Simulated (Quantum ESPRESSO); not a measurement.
# Hf (Hafnium): converging a phonon run, part 6 of 8

Wanted: convergence of the phonon frequencies of Hf (Hafnium).

Quantum ESPRESSO 7.5; DFT LDA, scalar-relativistic, plane waves, PseudoDojo norm-conserving pseudopotentials.

So far. Step 42 (Linear response at Γ, ecutrho 696 Ry): The highest optical mode lies at 113.9 cm⁻¹, +0.0 from the run before, and the lowest at 72.1 cm⁻¹. Step 43 (The series together: ecutrho/ecutwfc): The optical modes lie up to 0.0 cm⁻¹ from the reference run of the series, and 0.00 cm⁻¹ in the run next to it. These are the frequencies of ph.x before the sum rule. The relaxed cell has a = 3.107, c = 4.922 Å (conventional setting).

## (46) Ground state, conv_thr 1e-06 Ry

scf.in

```
&control
   calculation = 'scf'
   prefix = 'x'
   outdir = './tmp'
   pseudo_dir = './pseudo'
   tprnfor = .true.
   tstress = .true.
/
&system
   ibrav = 4
   celldm(1) = 5.87217501
   celldm(3) = 1.58394751
   nat = 2
   ntyp = 1
   ecutwfc = 58.0
   occupations = 'smearing'
   smearing = 'mv'
   degauss = 0.02
/
&electrons
   conv_thr = 1.0d-06
   mixing_beta = 0.7
   electron_maxstep = 100
/
ATOMIC_SPECIES
 Hf    178.4900  Hf.upf
ATOMIC_POSITIONS crystal
 Hf     0.333333333   0.666666667   0.250000000
 Hf     0.666666667   0.333333333   0.750000000
K_POINTS automatic
 15 15 8 0 0 0
```

The run is started by

```sh
> OMP_NUM_THREADS=1 mpirun -n 4 pw.x -nk 4 -in scf.in > scf.out
```

Output:

```text
[banners, grids, parts of the stress and lines that vanish by symmetry left out]
[banner, memory and clock lines left out]
Program PWSCF v.7.5

[...]
kinetic-energy cutoff     =      58.0000  Ry
     charge density cutoff     =     232.0000  Ry
     scf convergence threshold =      1.0E-06
[...]
Exchange-correlation= SLA  PW   NOGX NOGC
                           (   1   4   0   0   0   0   0)
[...]
24 Sym. Ops., with inversion, found (12 have fractional translation)
[...]
number of k points=   135  Marzari-Vanderbilt smearing, width (Ry)=  0.0200
[...]
End of self-consistent calculation
[...]
the Fermi energy is    15.6900 ev
!    total energy              =    -225.78897287 Ry
[...]
convergence has been achieved in   4 iterations
[...]
atom    1 type  1   force =     0.00000000    0.00000000    0.00000000
     atom    2 type  1   force =     0.00000000    0.00000000    0.00000000
     Total force =     0.000000     Total SCF correction =     0.000000
[...]
total   stress  (Ry/bohr**3)                   (kbar)     P=       -0.17
[...]
XML data file, charge density, pseudopotentials, collected wavefunctions
```

Elapsed: 9.9 s, on 4 MPI ranks of Arm Neoverse V2, shared host.

## (47) Linear response at Γ, conv_thr 1e-06 Ry

It starts from a fresh copy of the ground state of step 46.

ph.in

```
phonons
&inputph
   prefix = 'x'
   outdir = './tmp'
   fildyn = 's.dyn'
   tr2_ph = 1.0d-18
   alpha_mix(1) = 0.4
   nmix_ph = 8
/
0.000000000000 0.000000000000 0.000000000000
```

The run is started by

```sh
> OMP_NUM_THREADS=1 mpirun -n 4 ph.x -nk 4 -in ph.in > ph.out
```

Output:

```text
[banners, grids, parts of the stress and lines that vanish by symmetry left out]
[banner, memory and clock lines left out]
Program PHONON v.7.5

[...]
Exchange-correlation= PW
                           (   1   4   0   0   0   0   0)
[...]
kinetic-energy cut-off    =      58.0000  Ry
     charge density cut-off    =     232.0000  Ry
     convergence threshold     =      1.0E-18
[...]
Exchange-correlation= PW
                           (   1   4   0   0   0   0   0)
[...]
q = (   0.0000000   0.0000000   0.0000000 )
     25 Sym.Ops. (with q -> -q+G )
     G cutoff =  202.6405  (  16611 G-vectors)     FFT grid: ( 30, 30, 48)
     number of k points=   135  Marzari-Vanderbilt smearing, width (Ry)=  0.0200
[...]
Mode symmetry, D_6h(6/mmm) point group:
[...]
Representation #   1 mode #   1
[...]
End of self-consistent calculation
     Convergence has been achieved
     Representation #   2 modes #   2   3
[...]
End of self-consistent calculation
     Convergence has been achieved
     Representation #   3 mode #   4
[...]
End of self-consistent calculation
     Convergence has been achieved
     Representation #   4 modes #   5   6
[...]
End of self-consistent calculation
     Convergence has been achieved
[...]
q = (    0.000000000   0.000000000   0.000000000 )
[...]
freq (    1) =       0.343871 [THz] =      11.470286 [cm-1]
     freq (    2) =       0.344820 [THz] =      11.501964 [cm-1]
     freq (    3) =       0.344820 [THz] =      11.501964 [cm-1]
     freq (    4) =       2.189325 [THz] =      73.028006 [cm-1]
     freq (    5) =       2.189325 [THz] =      73.028006 [cm-1]
     freq (    6) =       3.430531 [THz] =     114.430213 [cm-1]
[...]
Mode symmetry, D_6h(6/mmm) point group:
     freq (   1-   1) =         11.5  [cm-1]   --> A_2u            I
     freq (   2-   3) =         11.5  [cm-1]   --> E_1u            I
     freq (   4-   5) =         73.0  [cm-1]   --> E_2g            R
     freq (   6-   6) =        114.4  [cm-1]   --> B_1g
```

Wall time 3.9 min (4 MPI ranks); 16 min of CPU time.

## (48) Self-consistent run for the response, conv_thr 1e-08 Ry

Edit scf.in of step 46 so:

```diff
@@ -20,3 +20,3 @@
 &electrons
-   conv_thr = 1.0d-06
+   conv_thr = 1.0d-08
    mixing_beta = 0.7
```

The run is started by

```sh
> OMP_NUM_THREADS=1 mpirun -n 4 pw.x -nk 4 -in scf.in > scf.out
```

Output:

```text
[banners, grids, parts of the stress and lines that vanish by symmetry left out]
[banner, memory and clock lines left out]
Program PWSCF v.7.5

[...]
kinetic-energy cutoff     =      58.0000  Ry
     charge density cutoff     =     232.0000  Ry
     scf convergence threshold =      1.0E-08
[...]
Exchange-correlation= SLA  PW   NOGX NOGC
                           (   1   4   0   0   0   0   0)
[...]
24 Sym. Ops., with inversion, found (12 have fractional translation)
[...]
number of k points=   135  Marzari-Vanderbilt smearing, width (Ry)=  0.0200
[...]
End of self-consistent calculation
[...]
the Fermi energy is    15.6903 ev
!    total energy              =    -225.78897309 Ry
[...]
convergence has been achieved in   6 iterations
[...]
atom    1 type  1   force =     0.00000000   -0.00000000    0.00000000
     atom    2 type  1   force =    -0.00000000    0.00000000    0.00000000
     Total force =     0.000000     Total SCF correction =     0.000000
[...]
total   stress  (Ry/bohr**3)                   (kbar)     P=       -0.08
[...]
XML data file, charge density, pseudopotentials, collected wavefunctions
```

It took 14 s on 4 MPI ranks.

## (49) Linear response at Γ, conv_thr 1e-08 Ry

It starts from a fresh copy of the ground state of step 48.

ph.in is that of step 47.

The run is started by

```sh
> OMP_NUM_THREADS=1 mpirun -n 4 ph.x -nk 4 -in ph.in > ph.out
```

Output:

```text
[banners, grids, parts of the stress and lines that vanish by symmetry left out]
[banner, memory and clock lines left out]
Program PHONON v.7.5

[...]
Exchange-correlation= PW
                           (   1   4   0   0   0   0   0)
[...]
kinetic-energy cut-off    =      58.0000  Ry
     charge density cut-off    =     232.0000  Ry
     convergence threshold     =      1.0E-18
[...]
Exchange-correlation= PW
                           (   1   4   0   0   0   0   0)
[...]
q = (   0.0000000   0.0000000   0.0000000 )
     25 Sym.Ops. (with q -> -q+G )
     G cutoff =  202.6405  (  16611 G-vectors)     FFT grid: ( 30, 30, 48)
     number of k points=   135  Marzari-Vanderbilt smearing, width (Ry)=  0.0200
[...]
Mode symmetry, D_6h(6/mmm) point group:
[...]
Representation #   1 mode #   1
[...]
End of self-consistent calculation
     Convergence has been achieved
     Representation #   2 modes #   2   3
[...]
End of self-consistent calculation
     Convergence has been achieved
     Representation #   3 mode #   4
[...]
End of self-consistent calculation
     Convergence has been achieved
     Representation #   4 modes #   5   6
[...]
End of self-consistent calculation
     Convergence has been achieved
[...]
q = (    0.000000000   0.000000000   0.000000000 )
[...]
freq (    1) =      -0.070279 [THz] =      -2.344244 [cm-1]
     freq (    2) =      -0.067268 [THz] =      -2.243810 [cm-1]
     freq (    3) =      -0.067268 [THz] =      -2.243810 [cm-1]
     freq (    4) =       2.161095 [THz] =      72.086380 [cm-1]
     freq (    5) =       2.161095 [THz] =      72.086380 [cm-1]
     freq (    6) =       3.413282 [THz] =     113.854838 [cm-1]
[...]
Mode symmetry, D_6h(6/mmm) point group:
     freq (   1-   1) =         -2.3  [cm-1]   --> A_2u            I
     freq (   2-   3) =         -2.2  [cm-1]   --> E_1u            I
     freq (   4-   5) =         72.1  [cm-1]   --> E_2g            R
     freq (   6-   6) =        113.9  [cm-1]   --> B_1g
```

Elapsed: 3.9 min, on 4 MPI ranks; 15 min of CPU time.

## (50) Ground state, conv_thr 1e-10 Ry

Edit scf.in of step 48 so:

```diff
@@ -20,3 +20,3 @@
 &electrons
-   conv_thr = 1.0d-08
+   conv_thr = 1.0d-10
    mixing_beta = 0.7
```

The run is started by

```sh
> OMP_NUM_THREADS=1 mpirun -n 4 pw.x -nk 4 -in scf.in > scf.out
```

Output:

```text
[banners, grids, parts of the stress and lines that vanish by symmetry left out]
[banner, memory and clock lines left out]
Program PWSCF v.7.5

[...]
kinetic-energy cutoff     =      58.0000  Ry
     charge density cutoff     =     232.0000  Ry
     scf convergence threshold =      1.0E-10
[...]
Exchange-correlation= SLA  PW   NOGX NOGC
                           (   1   4   0   0   0   0   0)
[...]
24 Sym. Ops., with inversion, found (12 have fractional translation)
[...]
number of k points=   135  Marzari-Vanderbilt smearing, width (Ry)=  0.0200
[...]
End of self-consistent calculation
[...]
the Fermi energy is    15.6903 ev
!    total energy              =    -225.78897309 Ry
[...]
convergence has been achieved in   7 iterations
[...]
atom    1 type  1   force =     0.00000000   -0.00000000    0.00000000
     atom    2 type  1   force =     0.00000000    0.00000000    0.00000000
     Total force =     0.000000     Total SCF correction =     0.000000
[...]
total   stress  (Ry/bohr**3)                   (kbar)     P=       -0.04
[...]
XML data file, charge density, pseudopotentials, collected wavefunctions
```

The job ended after 15 s (4 MPI ranks; 60 s of CPU time).

## (51) Linear response at Γ, conv_thr 1e-10 Ry

It starts from a fresh copy of the ground state of step 50.

ph.in is that of step 49.

The run is started by

```sh
> OMP_NUM_THREADS=1 mpirun -n 4 ph.x -nk 4 -in ph.in > ph.out
```

Output:

```text
[banners, grids, parts of the stress and lines that vanish by symmetry left out]
[banner, memory and clock lines left out]
Program PHONON v.7.5

[...]
Exchange-correlation= PW
                           (   1   4   0   0   0   0   0)
[...]
kinetic-energy cut-off    =      58.0000  Ry
     charge density cut-off    =     232.0000  Ry
     convergence threshold     =      1.0E-18
[...]
Exchange-correlation= PW
                           (   1   4   0   0   0   0   0)
[...]
q = (   0.0000000   0.0000000   0.0000000 )
     25 Sym.Ops. (with q -> -q+G )
     G cutoff =  202.6405  (  16611 G-vectors)     FFT grid: ( 30, 30, 48)
     number of k points=   135  Marzari-Vanderbilt smearing, width (Ry)=  0.0200
[...]
Mode symmetry, D_6h(6/mmm) point group:
[...]
Representation #   1 mode #   1
[...]
End of self-consistent calculation
     Convergence has been achieved
     Representation #   2 modes #   2   3
[...]
End of self-consistent calculation
     Convergence has been achieved
     Representation #   3 mode #   4
[...]
End of self-consistent calculation
     Convergence has been achieved
     Representation #   4 modes #   5   6
[...]
End of self-consistent calculation
     Convergence has been achieved
[...]
q = (    0.000000000   0.000000000   0.000000000 )
[...]
freq (    1) =       0.028941 [THz] =       0.965374 [cm-1]
     freq (    2) =       0.032650 [THz] =       1.089081 [cm-1]
     freq (    3) =       0.032650 [THz] =       1.089081 [cm-1]
     freq (    4) =       2.162416 [THz] =      72.130449 [cm-1]
     freq (    5) =       2.162416 [THz] =      72.130449 [cm-1]
     freq (    6) =       3.414180 [THz] =     113.884798 [cm-1]
[...]
Mode symmetry, D_6h(6/mmm) point group:
     freq (   1-   1) =          1.0  [cm-1]   --> A_2u            I
     freq (   2-   3) =          1.1  [cm-1]   --> E_1u            I
     freq (   4-   5) =         72.1  [cm-1]   --> E_2g            R
     freq (   6-   6) =        113.9  [cm-1]   --> B_1g
```

Wall time 3.8 min (4 MPI ranks).

The highest optical mode lies at 113.9 cm⁻¹, +0.0 from the run before, and the lowest at 72.1 cm⁻¹; 36 response iterations.

## (52) Ground state, conv_thr 1e-12 Ry

Edit scf.in of step 50 so:

```diff
@@ -20,3 +20,3 @@
 &electrons
-   conv_thr = 1.0d-10
+   conv_thr = 1.0d-12
    mixing_beta = 0.7
```

The run is started by

```sh
> OMP_NUM_THREADS=1 mpirun -n 4 pw.x -nk 4 -in scf.in > scf.out
```

Output:

```text
[banners, grids, parts of the stress and lines that vanish by symmetry left out]
[banner, memory and clock lines left out]
Program PWSCF v.7.5

[...]
kinetic-energy cutoff     =      58.0000  Ry
     charge density cutoff     =     232.0000  Ry
     scf convergence threshold =      1.0E-12
[...]
Exchange-correlation= SLA  PW   NOGX NOGC
                           (   1   4   0   0   0   0   0)
[...]
24 Sym. Ops., with inversion, found (12 have fractional translation)
[...]
number of k points=   135  Marzari-Vanderbilt smearing, width (Ry)=  0.0200
[...]
End of self-consistent calculation
[...]
the Fermi energy is    15.6903 ev
!    total energy              =    -225.78897309 Ry
[...]
convergence has been achieved in   8 iterations
[...]
atom    1 type  1   force =    -0.00000000    0.00000000    0.00000000
     atom    2 type  1   force =     0.00000000   -0.00000000    0.00000000
     Total force =     0.000000     Total SCF correction =     0.000000
[...]
total   stress  (Ry/bohr**3)                   (kbar)     P=       -0.05
[...]
XML data file, charge density, pseudopotentials, collected wavefunctions
```

Run time: 17 s. Hardware: 4 MPI ranks; 66 s of CPU time.

## (53) Zone-centre response, conv_thr 1e-12 Ry

It starts from a fresh copy of the ground state of step 52.

ph.in is that of step 51.

The run is started by

```sh
> OMP_NUM_THREADS=1 mpirun -n 4 ph.x -nk 4 -in ph.in > ph.out
```

Output:

```text
[banners, grids, parts of the stress and lines that vanish by symmetry left out]
[banner, memory and clock lines left out]
Program PHONON v.7.5

[...]
Exchange-correlation= PW
                           (   1   4   0   0   0   0   0)
[...]
kinetic-energy cut-off    =      58.0000  Ry
     charge density cut-off    =     232.0000  Ry
     convergence threshold     =      1.0E-18
[...]
Exchange-correlation= PW
                           (   1   4   0   0   0   0   0)
[...]
q = (   0.0000000   0.0000000   0.0000000 )
     25 Sym.Ops. (with q -> -q+G )
     G cutoff =  202.6405  (  16611 G-vectors)     FFT grid: ( 30, 30, 48)
     number of k points=   135  Marzari-Vanderbilt smearing, width (Ry)=  0.0200
[...]
Mode symmetry, D_6h(6/mmm) point group:
[...]
Representation #   1 mode #   1
[...]
End of self-consistent calculation
     Convergence has been achieved
     Representation #   2 modes #   2   3
[...]
End of self-consistent calculation
     Convergence has been achieved
     Representation #   3 mode #   4
[...]
End of self-consistent calculation
     Convergence has been achieved
     Representation #   4 modes #   5   6
[...]
End of self-consistent calculation
     Convergence has been achieved
[...]
q = (    0.000000000   0.000000000   0.000000000 )
[...]
freq (    1) =       0.008151 [THz] =       0.271874 [cm-1]
     freq (    2) =       0.018392 [THz] =       0.613494 [cm-1]
     freq (    3) =       0.018392 [THz] =       0.613494 [cm-1]
     freq (    4) =       2.162245 [THz] =      72.124715 [cm-1]
     freq (    5) =       2.162245 [THz] =      72.124715 [cm-1]
     freq (    6) =       3.414089 [THz] =     113.881738 [cm-1]
[...]
Mode symmetry, D_6h(6/mmm) point group:
     freq (   1-   1) =          0.3  [cm-1]   --> A_2u            I
     freq (   2-   3) =          0.6  [cm-1]   --> E_1u            I
     freq (   4-   5) =         72.1  [cm-1]   --> E_2g            R
     freq (   6-   6) =        113.9  [cm-1]   --> B_1g
```

Wall time 3.8 min (4 MPI ranks); 15 min of CPU time.

The highest optical mode lies at 113.9 cm⁻¹, +0.0 from the run before, and the lowest at 72.1 cm⁻¹; 36 response iterations.

## (54) The series together: conv_thr

No sum rule. Series, by row:

| conv_thr (Ry) | mode 1 (cm⁻¹) | mode 2 (cm⁻¹) | mode 3 (cm⁻¹) | mode 4 (cm⁻¹) | mode 5 (cm⁻¹) | mode 6 (cm⁻¹) | pressure (GPa) | CPU time (s) |
| --- | --- | --- | --- | --- | --- | --- | --- | --- |
| 1.00e-4 | 23.37 | 24.33 | 24.33 | 75.99 | 75.99 | 116 | 0.62 | 964.1 |
| 1.00e-6 | 11.47 | 11.5 | 11.5 | 73.03 | 73.03 | 114.4 | -0.02 | 973 |
| 1.00e-8 | -2.34 | -2.24 | -2.24 | 72.09 | 72.09 | 113.8 | -0.01 | 978.4 |
| 1.00e-10 | 0.97 | 1.09 | 1.09 | 72.13 | 72.13 | 113.9 | 0 | 976.4 |
| 1.00e-12 | 0.27 | 0.61 | 0.61 | 72.12 | 72.12 | 113.9 | -0.01 | 981.7 |

Shifts of the modes along the series. Table of frequency less that of the tightest run by log10 conv_thr:

| log10 conv_thr | optical mode 1 (cm⁻¹) | optical mode 3 (cm⁻¹) |
| --- | --- | --- |
| -12.00 | 0 | 0 |
| -10.00 | 0.01 | 0 |
| -8.00 | -0.03 | -0.03 |
| -6.00 | 0.91 | 0.55 |
| -4.00 | 3.87 | 2.13 |

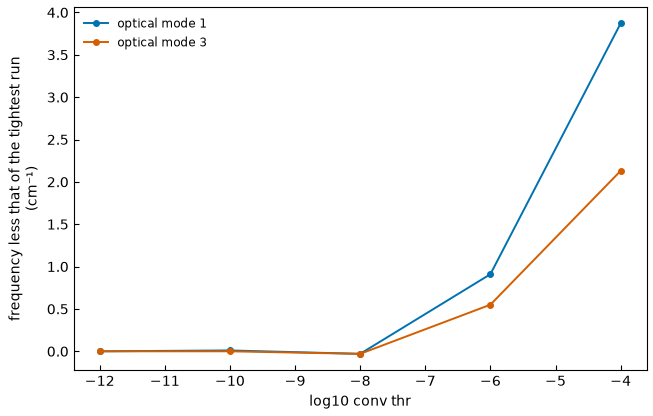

Frequency less that of the tightest run, plotted against log10 conv_thr.

The optical modes lie up to 3.9 cm⁻¹ from the reference run of the series, and 0.01 cm⁻¹ in the run next to it. These are the frequencies of ph.x before the sum rule.

## (55) Zone-centre response, tr2_ph 1e-08

tr2_ph bounds the squared change of the induced potential; errors in the frequencies go with its root.

It starts from a fresh copy of the ground state of step 52.

Edit ph.in of step 53 so:

```diff
@@ -5,3 +5,3 @@
    fildyn = 's.dyn'
-   tr2_ph = 1.0d-18
+   tr2_ph = 1.0d-08
    alpha_mix(1) = 0.4
```

Output:

```text
[banners, grids, parts of the stress and lines that vanish by symmetry left out]
[banner, memory and clock lines left out]
Program PHONON v.7.5

[...]
Exchange-correlation= PW
                           (   1   4   0   0   0   0   0)
[...]
kinetic-energy cut-off    =      58.0000  Ry
     charge density cut-off    =     232.0000  Ry
     convergence threshold     =      1.0E-08
[...]
Exchange-correlation= PW
                           (   1   4   0   0   0   0   0)
[...]
q = (   0.0000000   0.0000000   0.0000000 )
     25 Sym.Ops. (with q -> -q+G )
     G cutoff =  202.6405  (  16611 G-vectors)     FFT grid: ( 30, 30, 48)
     number of k points=   135  Marzari-Vanderbilt smearing, width (Ry)=  0.0200
[...]
Mode symmetry, D_6h(6/mmm) point group:
[...]
Representation #   1 mode #   1
[...]
End of self-consistent calculation
     Convergence has been achieved
     Representation #   2 modes #   2   3
[...]
End of self-consistent calculation
     Convergence has been achieved
     Representation #   3 mode #   4
[...]
End of self-consistent calculation
     Convergence has been achieved
     Representation #   4 modes #   5   6
[...]
End of self-consistent calculation
     Convergence has been achieved
[...]
q = (    0.000000000   0.000000000   0.000000000 )
[...]
freq (    1) =      -4.812699 [THz] =    -160.534370 [cm-1]
     freq (    2) =      -4.812699 [THz] =    -160.534370 [cm-1]
     freq (    3) =      -4.365782 [THz] =    -145.626819 [cm-1]
     freq (    4) =      -4.121591 [THz] =    -137.481492 [cm-1]
     freq (    5) =      -4.121591 [THz] =    -137.481492 [cm-1]
     freq (    6) =      -3.433872 [THz] =    -114.541644 [cm-1]
[...]
Mode symmetry, D_6h(6/mmm) point group:
     freq (   1-   2) =       -160.5  [cm-1]   --> E_1u            I
     freq (   3-   3) =       -145.6  [cm-1]   --> A_2u            I
     freq (   4-   5) =       -137.5  [cm-1]   --> E_2g            R
     freq (   6-   6) =       -114.5  [cm-1]   --> B_1g
```

Elapsed: 73 s, on 4 MPI ranks; 4.9 min of CPU time.

## (56) Linear response at Γ, tr2_ph 1e-10

It starts from a fresh copy of the ground state of step 52.

Edit ph.in of step 55 so:

```diff
@@ -5,3 +5,3 @@
    fildyn = 's.dyn'
-   tr2_ph = 1.0d-08
+   tr2_ph = 1.0d-10
    alpha_mix(1) = 0.4
```

Output:

```text
[banners, grids, parts of the stress and lines that vanish by symmetry left out]
[banner, memory and clock lines left out]
Program PHONON v.7.5

[...]
Exchange-correlation= PW
                           (   1   4   0   0   0   0   0)
[...]
kinetic-energy cut-off    =      58.0000  Ry
     charge density cut-off    =     232.0000  Ry
     convergence threshold     =      1.0E-10
[...]
Exchange-correlation= PW
                           (   1   4   0   0   0   0   0)
[...]
q = (   0.0000000   0.0000000   0.0000000 )
     25 Sym.Ops. (with q -> -q+G )
     G cutoff =  202.6405  (  16611 G-vectors)     FFT grid: ( 30, 30, 48)
     number of k points=   135  Marzari-Vanderbilt smearing, width (Ry)=  0.0200
[...]
Mode symmetry, D_6h(6/mmm) point group:
[...]
Representation #   1 mode #   1
[...]
End of self-consistent calculation
     Convergence has been achieved
     Representation #   2 modes #   2   3
[...]
End of self-consistent calculation
     Convergence has been achieved
     Representation #   3 mode #   4
[...]
End of self-consistent calculation
     Convergence has been achieved
     Representation #   4 modes #   5   6
[...]
End of self-consistent calculation
     Convergence has been achieved
[...]
q = (    0.000000000   0.000000000   0.000000000 )
[...]
freq (    1) =      -0.996906 [THz] =     -33.253197 [cm-1]
     freq (    2) =      -0.996906 [THz] =     -33.253197 [cm-1]
     freq (    3) =      -0.854800 [THz] =     -28.513064 [cm-1]
     freq (    4) =       1.715544 [THz] =      57.224376 [cm-1]
     freq (    5) =       1.715544 [THz] =      57.224376 [cm-1]
     freq (    6) =       3.402230 [THz] =     113.486180 [cm-1]
[...]
Mode symmetry, D_6h(6/mmm) point group:
     freq (   1-   2) =        -33.3  [cm-1]   --> E_1u            I
     freq (   3-   3) =        -28.5  [cm-1]   --> A_2u            I
     freq (   4-   5) =         57.2  [cm-1]   --> E_2g            R
     freq (   6-   6) =        113.5  [cm-1]   --> B_1g
```

It took 1.7 min on 4 MPI ranks.

[end of part 6 of 8]

[Host names and launcher messages were left out of these logs when they were recorded.]

[Logs are printed without paths, hosts, clocks, repeated set-up lines and the standing remarks that a program may print on its own settings, such as how far it seeks lower states.]

[Hosts, paths, dates, database ids (printed as entryN), source tags and the programs' standing remarks are cut or masked in the printed files.]
